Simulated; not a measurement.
**CH4BrGa: geometry relaxation**

CH4BrGa, computed with RKS PBE0-D4/def2-SVP.

The input holds or restrains some coordinates. Figures and captions count atoms from 1; the log counts them from 0 in places.

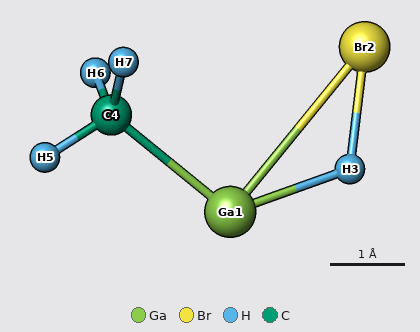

The structure as given in the input (ball-and-stick view, seen at a tilt; atoms are numbered from 1 in the order of the input). Sticks mark near contacts. Bond lengths as drawn: Br–Ga 2.95 Å, Br–H 1.68 Å, C–Ga 2.10 Å, C–H 1.10 Å and Ga–H 1.77 Å.

**Summary**

| quantity | value |
| --- | --- |
| outcome | converged under the restraints of the input |
| total energy | −123493.7184 eV |
| mean-field energy | −123493.6111 eV |
| dispersion energy | −0.1073 eV |
| SCF solution under orbital rotations | stable |
| largest force (length of the vector) at the end, held atoms and coordinates included | 0.352 eV/Å |
| dipole moment | 2.89 D |
| hardware | 4 threads of Arm Neoverse V1, 23 GiB of memory available, shared host |
| wall time | 7.5 s (CPU time 25 s) |
| peak memory | 0.23 GiB |

**Input**
```yaml
crystal:
  periodic: [false, false, false]
  atoms:
    - {symbol: Ga, position_ang: [-1.062000, -0.853900, -0.200300]}
    - {symbol: Br, position_ang: [1.284600, -1.300900, -1.923800]}
    - {symbol: H, position_ang: [-0.268700, -1.768100, -1.492200]}
    - {symbol: C, position_ang: [-0.114200, 0.749400, 0.759500]}
    - {symbol: H, position_ang: [-0.787400, 1.165600, 1.520400]}
    - {symbol: H, position_ang: [0.139600, 1.560800, 0.068000]}
    - {symbol: H, position_ang: [0.808100, 0.447100, 1.268400]}
basis:
  gaussian: {orbitals: def2-SVP}
hamiltonian: {xc: pbe0, dispersion: d4}
relax: {f_tol: 0.04, max_steps: 150, escape_saddle: false, constraints: [{distance: [1, 2]}, {distance: [0, 1]}, {distance: [0, 2]}]}
```

Launch command:
```bash
dft run in.yaml --threads 4 --pin off --events-out ev --progress --plain --max-ram 9574MiB
```

**Log**
```
Functional definition: PBE0
  name "PBE0"
  cite "Adamo & Barone, J. Chem. Phys. 110, 6158 (1999) doi:10.1063/1.478522"
  cite "Perdew, Burke & Ernzerhof, Phys. Rev. Lett. 77, 3865 (1996) doi:10.1103/PhysRevLett.77.3865"
  parent pbe
  parameter a = 0.25
  parameter kappa = 0.804
  parameter beta = 0.06672455060314922
  exchange = (1 - a)*pbe_x(kappa = kappa, mu = beta*pi^2/3) + a*exact_x
  correlation = pbe_c(beta = beta)
1045 factors; integrals over basis functions are off by at most 2.6e-4 eV
mean field evaluation 1: about -123487.7420 eV, gradient 4.8e1 eV
mean field evaluation 2: about -123480.5858 eV, gradient 6.5e1 eV
mean field evaluation 4: about -123493.3978 eV, gradient 5.2e0 eV
mean field evaluation 8: about -123493.4985 eV, gradient 3.6e-2 eV
mean field evaluation 16: about -123493.4985 eV, gradient 3.5e-5 eV
mean field -123493.49848252 eV, -4538.3023623329 hartree, gradient 3.5e-5 eV, S^2 0.000000; 0 other end points of the search recorded, 0 dependent functions left out
the calculation of the forces begins
reference -123493.49850838 eV, -4538.3023632832 hartree; 38, 38 occupied and 60, 60 virtual orbitals, 1045 factors
relax step   1: F+E_penalty+E_count = -123493.60889487 eV  Δ(F+E_penalty+E_count) = +0.000e0 eV  max|allowed force component| = 7.458e-1 eV/Å  Δτ_max = 0.0000 Å  (26 SCF iters, accepted)
  distance Br 1 - H 2 held at 1.678480 Å   reaction = +3.0552e-1 eV/Å
  distance Ga 0 - Br 1 held at 2.945640 Å   reaction = +4.2889e-1 eV/Å
  distance Ga 0 - H 2 held at 1.770337 Å   reaction = -6.7711e-1 eV/Å
these checks for a lower state are left out or cut short: starts, cluster_reference, orbital_swaps, neighbouring_geometries, increment
1045 factors; integrals over basis functions are off by at most 3.3e-4 eV
mean field -123493.59594711 eV, -4538.3059440905 hartree, gradient 2.6e-5 eV, S^2 0.000000; 0 other end points of the search recorded, 0 dependent functions left out
the calculation of the forces begins
reference -123493.59597330 eV, -4538.3059450530 hartree; 38, 38 occupied and 60, 60 virtual orbitals, 1045 factors
relax step   2: F+E_penalty+E_count = -123493.70410868 eV  Δ(F+E_penalty+E_count) = -9.521e-2 eV  max|allowed force component| = 2.992e-1 eV/Å  Δτ_max = 0.1276 Å  (29 SCF iters, accepted)
  distance Br 1 - H 2 held at 1.678480 Å   reaction = +3.1293e-1 eV/Å
  distance Ga 0 - Br 1 held at 2.945640 Å   reaction = -2.4022e-3 eV/Å
  distance Ga 0 - H 2 held at 1.770337 Å   reaction = -2.5815e-1 eV/Å
these checks for a lower state are left out or cut short: starts, cluster_reference, orbital_swaps, neighbouring_geometries, increment
1045 factors; integrals over basis functions are off by at most 3.7e-4 eV
mean field -123493.60894502 eV, -4538.3064217549 hartree, gradient 6.1e-5 eV, S^2 0.000000; 0 other end points of the search recorded, 0 dependent functions left out
the calculation of the forces begins
reference -123493.60897127 eV, -4538.3064227196 hartree; 38, 38 occupied and 60, 60 virtual orbitals, 1045 factors
relax step   3: F+E_penalty+E_count = -123493.71685673 eV  Δ(F+E_penalty+E_count) = -1.275e-2 eV  max|allowed force component| = 5.177e-2 eV/Å  Δτ_max = 0.0502 Å  (27 SCF iters, accepted)
  distance Br 1 - H 2 held at 1.678480 Å   reaction = +3.4118e-1 eV/Å
  distance Ga 0 - Br 1 held at 2.945640 Å   reaction = -5.1020e-2 eV/Å
  distance Ga 0 - H 2 held at 1.770337 Å   reaction = -4.4756e-2 eV/Å
these checks for a lower state are left out or cut short: starts, cluster_reference, orbital_swaps, neighbouring_geometries, increment
1045 factors; integrals over basis functions are off by at most 3.7e-4 eV
mean field evaluation 32: about -123493.6111 eV, gradient 2.4e-5 eV
mean field -123493.61110686 eV, -4538.3065012012 hartree, gradient 6.4e-5 eV, S^2 0.000000; 0 other end points of the search recorded, 0 dependent functions left out
the calculation of the forces begins
reference -123493.61113320 eV, -4538.3065021691 hartree; 38, 38 occupied and 60, 60 virtual orbitals, 1045 factors
relax step   4: F+E_penalty+E_count = -123493.71842166 eV  Δ(F+E_penalty+E_count) = -1.565e-3 eV  max|allowed force component| = 3.187e-2 eV/Å  Δτ_max = 0.0330 Å  (26 SCF iters, accepted)
  distance Br 1 - H 2 held at 1.678480 Å   reaction = +3.3879e-1 eV/Å
  distance Ga 0 - Br 1 held at 2.945640 Å   reaction = -6.0270e-2 eV/Å
  distance Ga 0 - H 2 held at 1.770337 Å   reaction = -2.6895e-2 eV/Å
```

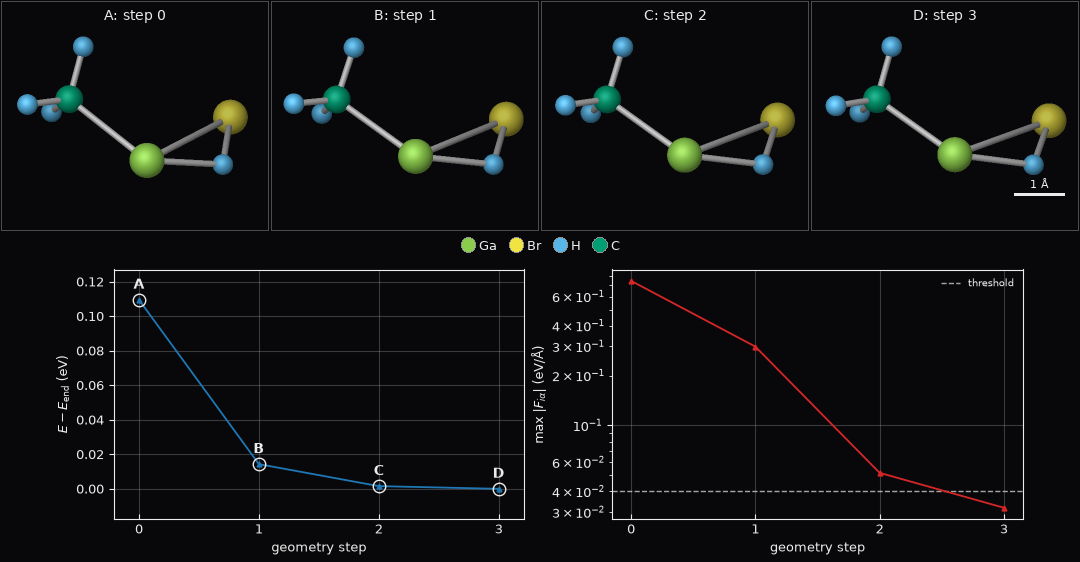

Frames of the restrained relaxation (ball-and-stick view, seen at a tilt) above the curves, on which the letters mark them (the first geometry is step 0 here and step 1 in the log).

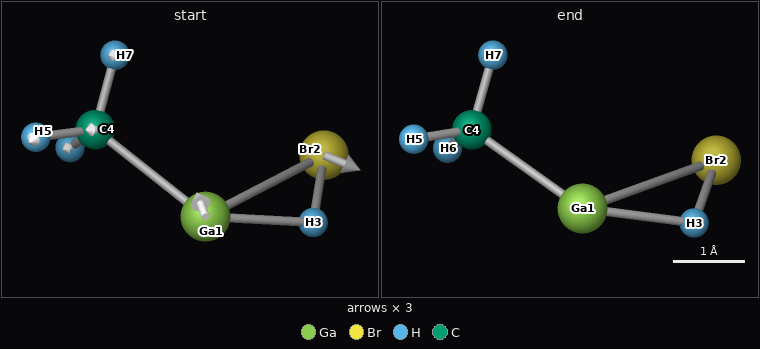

Before (left) and after (right) the restrained relaxation, at one scale (ball-and-stick view, seen at a tilt). The white arrows give the displacements, magnified 3 times. The atom that moves furthest after the best rigid fit is Br2 (0.19 Å). Largest moves by element: Br 0.19 Å, Ga 0.18 Å, H 0.07 Å, C 0.06 Å. Distances before and after: Ga1–C4 2.095 → 1.989 Å. Among the angles that change: H3–Ga1–C4 121.8° → 132.5°, Br2–Ga1–C4 91.4° → 102.1°, Ga1–C4–H6 112.5° → 109.4°. After 3 geometry steps the energy has fallen by 0.110 eV. Largest force component left free by the constraints: 0.75 eV/Å at the start, 0.032 eV/Å at the end. (Atoms are counted from 1 in the order of the input.)

```
1045 factors; integrals over basis functions are off by at most 3.7e-4 eV
mean field -123493.61110686 eV, -4538.3065012012 hartree, gradient 6.4e-5 eV, S^2 0.000000; 1 other end points of the search recorded, 0 dependent functions left out
the calculation of the forces begins
reference -123493.61113320 eV, -4538.3065021691 hartree; 38, 38 occupied and 60, 60 virtual orbitals, 1045 factors
Total energy: -123493.71844800 eV, -4538.3104459151 hartree
Atom 0 at    -0.910354    -0.762620    -0.200564 Å, force    -0.057249     0.022866     0.053152 eV/Å
Atom 1 at     1.278809    -1.441267    -2.050915 Å, force    -0.269027    -0.086349     0.069805 eV/Å
Atom 2 at    -0.270604    -1.779274    -1.501036 Å, force     0.321247     0.047263    -0.135198 eV/Å
Atom 3 at    -0.145693     0.775589     0.801267 Å, force     0.031868     0.012297    -0.006535 eV/Å
Atom 4 at    -0.846707     1.166615     1.554682 Å, force     0.002959    -0.001225    -0.002791 eV/Å
Atom 5 at     0.110453     1.581756     0.093572 Å, force    -0.012225    -0.001962     0.015684 eV/Å
Atom 6 at     0.784096     0.459201     1.302994 Å, force    -0.017573     0.007112     0.005883 eV/Å
Dipole moment:    -0.358408     0.237630     0.420404 e Å
```

**Trajectory as extended XYZ (Å, eV, eV/Å), 4 frames, from step=1 to step=4**
```
7
Properties=species:S:1:pos:R:3:forces:R:3 step=1 energy=-123493.60889
Ga   -1.0620   -0.8539   -0.2003    0.6650   0.9942   0.5516
Br    1.2846   -1.3009   -1.9238   -0.5729  -0.2402   0.0959
H    -0.2687   -1.7681   -1.4922    0.6193   0.0188  -0.3271
C    -0.1142    0.7494    0.7595   -0.7458  -0.5837  -0.1256
H    -0.7874    1.1656    1.5204   -0.1271   0.0552   0.1226
H     0.1396    1.5608    0.0680   -0.0022   0.0165  -0.3085
H     0.8081    0.4471    1.2684    0.1637  -0.2608  -0.0090
7
Properties=species:S:1:pos:R:3:forces:R:3 step=2 energy=-123493.70411
Ga   -0.9515   -0.7902   -0.2031    0.0557   0.3736   0.3157
Br    1.2934   -1.3915   -2.0129   -0.3153  -0.1075   0.0758
H    -0.2592   -1.7735   -1.5022    0.3704   0.0418  -0.1674
C    -0.1548    0.7744    0.8053   -0.1634  -0.2992  -0.1864
H    -0.8065    1.2152    1.5773   -0.0164  -0.0983  -0.0820
H     0.1011    1.5461    0.0607    0.0452   0.0273   0.0411
H     0.7773    0.4195    1.2749    0.0238   0.0623   0.0031
7
Properties=species:S:1:pos:R:3:forces:R:3 step=3 energy=-123493.71686
Ga   -0.9265   -0.7664   -0.1951   -0.0536   0.0365   0.0638
Br    1.2841   -1.4160   -2.0304   -0.2822  -0.0925   0.0714
H    -0.2668   -1.7707   -1.4952    0.3271   0.0427  -0.1427
C    -0.1485    0.7717    0.7993    0.0126  -0.0210  -0.0267
H    -0.8350    1.1782    1.5589    0.0282  -0.0141  -0.0288
H     0.1090    1.5637    0.0756   -0.0048   0.0054   0.0518
H     0.7837    0.4394    1.2870   -0.0272   0.0430   0.0112
7
Properties=species:S:1:pos:R:3:forces:R:3 step=4 energy=-123493.71842
Ga   -0.9104   -0.7626   -0.2006   -0.0572   0.0229   0.0532
Br    1.2788   -1.4413   -2.0509   -0.2690  -0.0863   0.0698
H    -0.2706   -1.7793   -1.5010    0.3212   0.0473  -0.1352
C    -0.1457    0.7756    0.8013    0.0319   0.0123  -0.0065
H    -0.8467    1.1666    1.5547    0.0030  -0.0012  -0.0028
H     0.1105    1.5818    0.0936   -0.0122  -0.0020   0.0157
H     0.7841    0.4592    1.3030   -0.0176   0.0071   0.0059
```

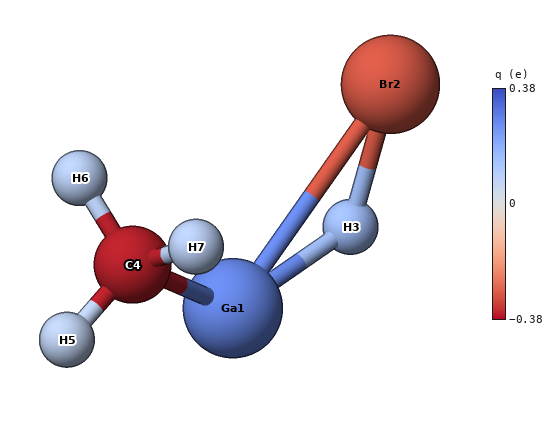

Mulliken charges, as the colour of each atom (ball-and-stick view, seen at a tilt; atoms are numbered from 1 in the order of the input). By element: Ga +0.26, Br −0.29, H +0.07 to +0.14 and C −0.36 e.
